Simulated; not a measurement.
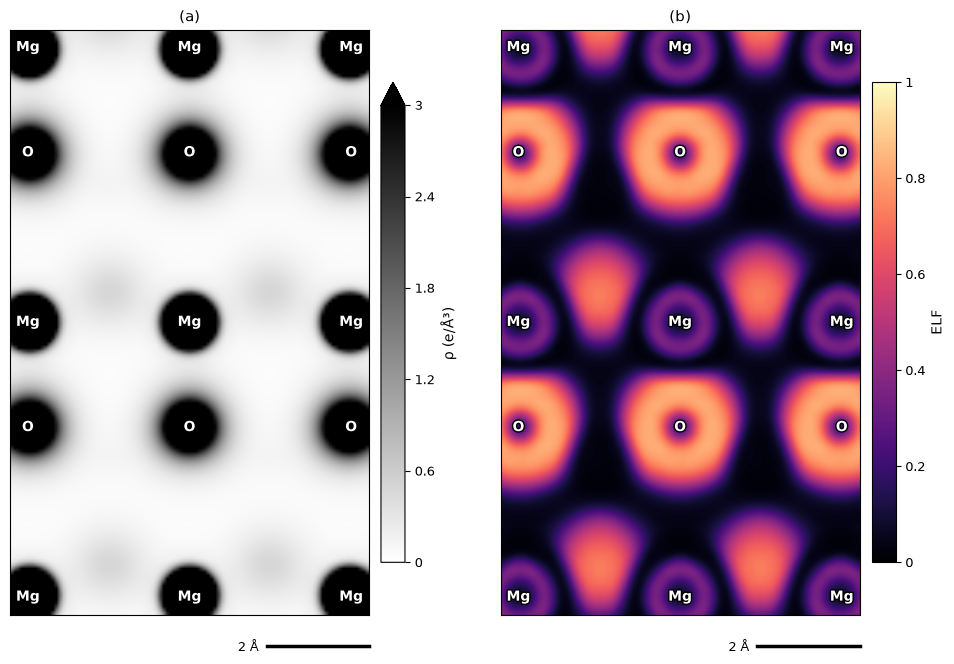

MgO. (a) valence pseudo-density; (b) electron localisation function on the (100) plane of the conventional cell.

Space group P6₃mc; a point of a scan over the structure, not its minimum; a structure from a database of computed crystals, not necessarily the ambient phase; not relaxed (largest force 0.6 eV/Å); computed pressure about 6 GPa in this cell; PAW files of the earlier set (soft_1).

All numbers below come from DFT PBEsol, scalar-relativistic, plane waves, PAW.

What does the map show?

- The plane passes through Mg and O nuclei.
- Atoms just off the plane (Mg, 0.9 Å away and O, 0.9 Å away) can leave unmarked features too.
- Mg–O (2.05 Å): ρ at the midpoint is about 0.39 e/Å³; the ELF peaks at about 0.85 in the valence shell of O, 0.7 Å from its nucleus, and is about 0.40 at the midpoint: a closed-shell, largely ionic contact.
- Between the atoms the lowest density in this plane is 0.05 e/Å³.

Does the calculation make it a metal, or give it a gap?

It is gapped, with a Kohn–Sham gap of 3.7 eV on the k-point mesh, an upper bound to the gap of this method.

Run time: the PBEsol single point behind this (8 atoms in its input) took 18 s (wall time) on 2 threads of Arm Neoverse N1, with a peak memory of 0.41 GiB. Launch command: `dft run input.yaml --threads 2 --pin off --max-ram 4096MiB --backend cpu --events-out ev --progress --plain --runs-dir out`. The host was shared with other jobs. The program was a development build.
